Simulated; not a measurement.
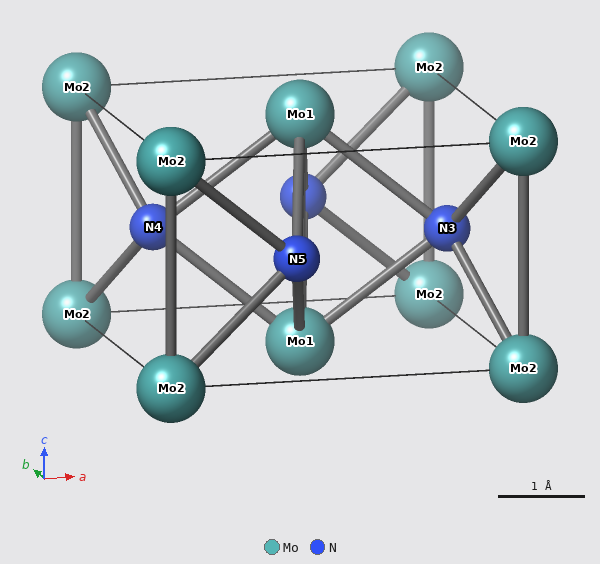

Figure 1. The structure as given in the input (ball-and-stick view of the cell of the calculation, seen slightly off an axis; atoms are numbered from 1 in the order of the input). An atom can appear more than once, as a periodic image. Near neighbours in the periodic cell (some may lie outside the picture): Mo has 2 Mo at 2.73 Å and 8 N at 2.20 Å; N has 4 Mo at 2.20 Å and 1 N at 1.37 Å.

Single-point calculation, with input and output: MoN2

The run: single-point calculation of MoN2 (P4/mbm, 6 atoms in the cell). Method and program: DFT PBEsol, scalar-relativistic, plane waves, PAW, no spin polarisation.

The structure derives from a Materials Project entry. Figures and captions count atoms from 1; the log counts them from 0 in places.

### The program's output
```
Engine: dft, aarch64-unknown-linux-gnu
Pseudopotentials: kind: paw
Pseudopotential: Mo, paw, valence charge 14, recommended cutoff 420 eV (normal), Mo.paw
Pseudopotential: N, paw, valence charge 5, recommended cutoff 420 eV (normal), N.paw
Functional definition: PBEsol
  exchange = pbesol_x
  correlation = pbesol_c
Crystal: 6 atoms, lattice volume = 50.136 Å³
Basis set: ecut = 420 eV, 993 PW (Γ), exchange–correlation on 60×60×40 points (8 copies of the dense FFT grid, shifted against one another)
Bands: 30, of which v1, the nominal top of the filled ones, is band 24 counted from 1 (23 counted from 0)
Symmetry: 16 space group operations
Space group: P4/mbm (ITA 127), of the structure as read, at distance tolerance 3.7e-5 Å
k-points: 308 of 2880
Non-local potential: Mo, projectors of the file, l = 0: 3, l = 1: 2, l = 2: 2, l = 3: 1
Non-local potential: N, projectors of the file, l = 0: 2, l = 1: 2, l = 2: 1
PAW form: soft (Blöchl's): semilocal exchange-correlation on the pseudo side does not see the compensation charge
PAW frozen core: Mo, regenerated for the run's functional, and the local potential with it (the file was generated under x = pbe(κ = 0.804, μ = 0.2195149727645171), c = pbe(β = 0.06672455060314922))
PAW frozen core: N, regenerated for the run's functional, and the local potential with it (the file was generated under x = pbe(κ = 0.804, μ = 0.2195149727645171), c = pbe(β = 0.06672455060314922))
PAW one-centre angular grid: Mo, 590 points (default); XC on 64 Gauss nodes
PAW one-centre angular grid: N, 110 points (default); XC on 64 Gauss nodes
Initial density: superposition of atomic densities (neutral atoms: chi_scale 0, normalization atom), corrected by the library's trained network
Initial wavefunctions: pseudopotential atomic-orbital guess
Functional: x = pbesol(κ = 0.804, μ = 0.12345679012345678), c = pbesol(β = 0.046)
SCF iter   1: F=—  HF=-11309.677559 eV  |F-HF|=—  |Δ(HF+E_count)|=         —  Δρ=1.32e-2  dr2=5.87e-2  ethr=1.77e-3  ⟨swp⟩=5.1  Hψ=38594  notcnv=0
preconditioner: auto → Kerker (q_TF=auto, 2.709 Å⁻¹)  [metal: Δε(μ)=0.001 eV  Ē_g=10.380 eV  σ=0.150 eV  W_gap=0.00  n_scr=10 (ndim 8)  ℏωp=29.7 eV  f_vac=0.000  D(μ)=2.02/eV (n_scr^D=10)]
SCF iter   2: F=—  HF=-11309.667422 eV  |F-HF|=—  |Δ(HF+E_count)|=   1.01e-2  Δρ=7.26e-3  dr2=1.59e-2  ethr=1.22e-4  ⟨swp⟩=1.0  Hψ=11767  notcnv=0
SCF iter   3: F=—  HF=-11309.663708 eV  |F-HF|=—  |Δ(HF+E_count)|=   3.71e-3  Δρ=8.55e-4  dr2=1.88e-4  ethr=3.31e-5  ⟨swp⟩=2.9  Hψ=15911  notcnv=0
SCF iter   4: F=—  HF=-11309.663688 eV  |F-HF|=—  |Δ(HF+E_count)|=   2.04e-5  Δρ=1.45e-4  dr2=1.02e-5  ethr=3.91e-7  ⟨swp⟩=1.7  Hψ=12810  notcnv=0
SCF iter   5: F=—  HF=-11309.663688 eV  |F-HF|=—  |Δ(HF+E_count)|=   5.57e-7  Δρ=3.21e-5  dr2=3.79e-7  ethr=2.13e-8  ⟨swp⟩=2.6  Hψ=14234  notcnv=0
SCF iter   6: F=-11309.663688 eV  HF=-11309.663688 eV  |F-HF|=7.14e-9  |Δ(HF+E_count)|=   2.19e-8  Δρ=6.84e-6  dr2=2.46e-8  ethr=2.08e-10  ⟨swp⟩=11.2  Hψ=60403  notcnv=0
SCF 1 converged in 6 iterations: F = -11309.663688 eV  dr2 = 2.46e-8
  greatest PAW one-centre occupation: 0.999 electrons in one spin orbital (limit 2), on the Mo atom at site 0 (counted from 0), in its partial waves of l = 0
```

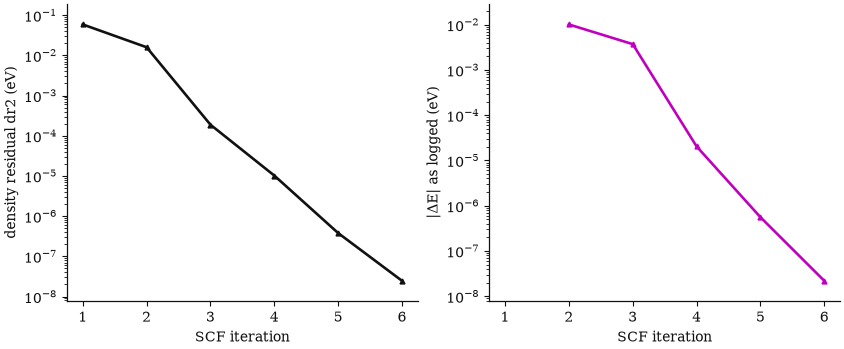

Figure 2. Convergence of the self-consistent field: density residual dr2 and size of the energy change against the SCF iteration. The residual falls at every step.

```
SCF converged after 6 iterations
Free energy (F): -11309.663688 eV
Harris-Foulkes:  -11309.663688 eV  (|F-HF|=7.14e-9)
Internal energy: -11309.640820 eV  (E = F + TS)
E sigma→0 (E₀):  -11309.652254 eV
Entropy (-TS):   -0.022868 eV (-3.811 meV/atom)
Fermi energy:    19.720708 eV
--- Per-component energies (eV) ---
  E_band       = 12.317164
  E_kinetic    = 1412.134166
  E_local      = -1953.138775  (includes V_loc(G=0)·N_el)
  E_nonlocal   = 470.745930
  E_hartree    = 605.758099
  E_xc         = -605.059554
  E_vxc        = -764.037476  (∫ρ·V_xc dr)
  E_paw        = -6776.077849  (= ΣΔE_a)
  E_vpaw       = -364.901028  (= ΣTr[D̂ρ^β])
  E_aug_tail   = 0.000368  (compensation charges beyond the density's cutoff)
  E_ewald      = -4464.534201
  E_core_change = 0.530994  (= ΣΔE_core)
  E_smearing   = -0.022868  (= −TS)
  E_closure    = -0.000000  (closes the sum)
  Σ components = -11309.663688   (vs F -11309.663688, Δ=0.00e0)
--- Forces (eV/Å), atoms counted from 1 ---
  atom   1  Mo     0.00000000    -0.00000000     0.00000000
  atom   2  Mo     0.00000000     0.00000000     0.00000000
  atom   3  N     -0.02073236    -0.02073236     0.00000000
  atom   4  N      0.02073236     0.02073236     0.00000000
  atom   5  N     -0.02073236     0.02073236     0.00000000
  atom   6  N      0.02073236    -0.02073236     0.00000000
  max |Σ_I F_I| component: 1.73e-17 eV/Å
--- Stress (GPa, compression-positive) ---
        0.634444       0.000000       0.000000
        0.000000       0.634444       0.000000
        0.000000       0.000000      -0.874541
  P = ⅓ Tr σ = 0.1314 GPa (1.314 kbar)
--- Band table (eV; the first three rows and the last of 308) ---
  k-point 0: bands = ["-42.2572", "-42.1843", "-16.5214", "-16.5214", "-16.1268", "-16.1268", "-16.0550", "-15.9747", "-1.9969", "-0.5806", "7.4340", "7.4340", "10.8461", "11.2431", "12.5216", "13.5131", "13.5131", "14.7881", "15.5657", "15.7024", "16.4973", "16.4973", "17.3006", "17.8448", "20.3123", "20.3123", "20.7979", "21.5434", "22.0203", "25.5638"]
  k-point 1: bands = ["-42.2541", "-42.1814", "-16.5169", "-16.5169", "-16.1235", "-16.1235", "-16.0846", "-16.0010", "-1.9652", "-0.5605", "7.3987", "7.3987", "10.8728", "11.2879", "12.6177", "13.4490", "13.4490", "14.3644", "15.4487", "15.9696", "16.5185", "16.5185", "17.3366", "17.9925", "20.3791", "20.3791", "20.8285", "21.5517", "22.0438", "25.4844"]
  k-point 2: bands = ["-42.2453", "-42.1730", "-16.5037", "-16.5037", "-16.1698", "-16.1140", "-16.1140", "-16.0769", "-1.8729", "-0.5013", "7.2969", "7.2969", "10.9497", "11.4100", "12.8997", "13.2691", "13.2691", "13.6860", "14.8694", "16.5795", "16.5795", "16.6075", "17.4437", "18.2479", "20.5708", "20.5708", "20.9202", "21.5756", "22.1265", "25.2514"]
  k-point 307: bands = ["-42.0970", "-42.0970", "-17.0722", "-17.0722", "-16.3908", "-16.3908", "-15.9541", "-15.9541", "-0.6347", "-0.6347", "7.7265", "7.7265", "11.5140", "11.5140", "11.8702", "11.8702", "13.7427", "13.7427", "14.2726", "14.2726", "14.2850", "14.2850", "18.2653", "18.2653", "22.2813", "22.2813", "23.3145", "23.3145", "24.0314", "24.0314"]
```

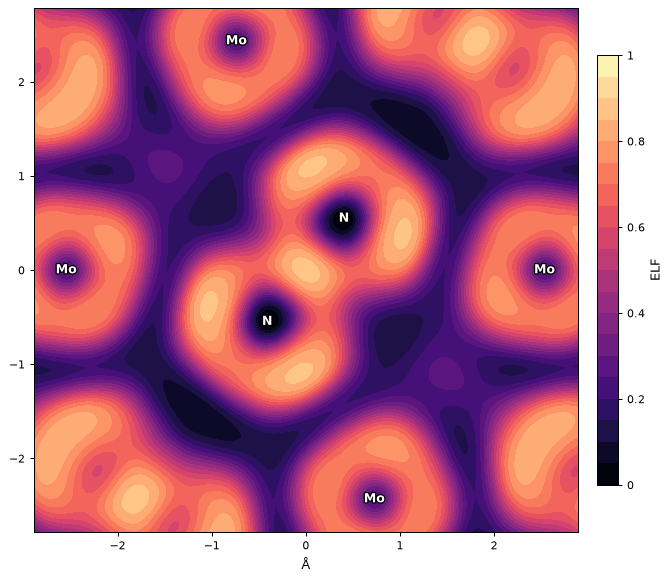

Figure 3. ELF on the (111) plane of the conventional cell. The section cuts through Mo and N sites. Mo–N (2.20 Å): the ELF is about 0.20 at the midpoint (a polar contact without a shared pair, in a metal). The strong features right at Mo lie inside the PAW spheres (semicore, d or f shells) and say nothing about bonding. Core electrons are frozen (PAW), so the fields are smoothed inside the atomic spheres.

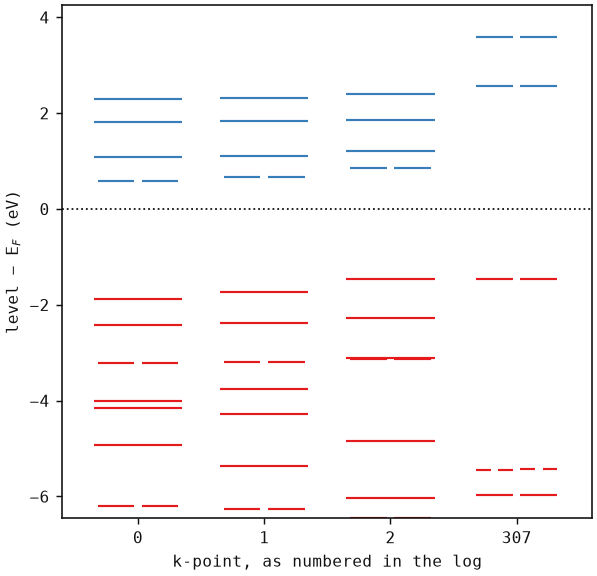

Figure 4. Kohn–Sham levels near the Fermi level (dotted) at the few k-points that the log prints; levels within 0.02 eV of each other stand side by side. The system is metallic on the full mesh.

The run was set up as follows.

### Input
```yaml
crystal:
  lattice:
    - [4.2866467491, 0.0, 0.0]
    - [0.0, 4.2866467491, 0.0]
    - [0.0, 0.0, 2.7284347069]
  atoms:
    - { symbol: Mo, position: [0.5, 0.5, 0.0] }
    - { symbol: Mo, position: [0.0, 0.0, 0.0] }
    - { symbol: "N", position: [0.8872955619, 0.3872955619, 0.5] }
    - { symbol: "N", position: [0.1127044381, 0.6127044381, 0.5] }
    - { symbol: "N", position: [0.3872955619, 0.1127044381, 0.5] }
    - { symbol: "N", position: [0.6127044381, 0.8872955619, 0.5] }
basis:
  ecutwfc: 420
kpoints:
  mp_grid: { grid: [12, 12, 20] }
hamiltonian:
  xc: pbesol
scf:
  occupations: { method: gaussian, width: 0.15 }
output:
  forces: true
  stress: true
  eigenvalues: true
  write_density: true
  write_potential: true
  elf: true
  volumetric_format: npy
```

Command:
```bash
dft run input.yaml --threads 1 --pin off --max-ram 2560MiB --backend cpu --events-out ev --progress --plain --runs-dir out
```

### Results in brief

```csv
quantity,value
outcome,converged
space group (tolerance 0.01 Å),P4/mbm (127)
electrons treated,48
free energy,−11309.6637 eV
Fermi energy,19.721 eV
gap on the k-point mesh,none (metallic)
pressure,0.13 GPa
largest force (length of the vector),0.029 eV/Å
hardware,"1 thread of Arm Neoverse V1, 24 GiB of memory available, shared host"
wall time,30 s
peak memory,0.56 GiB
```
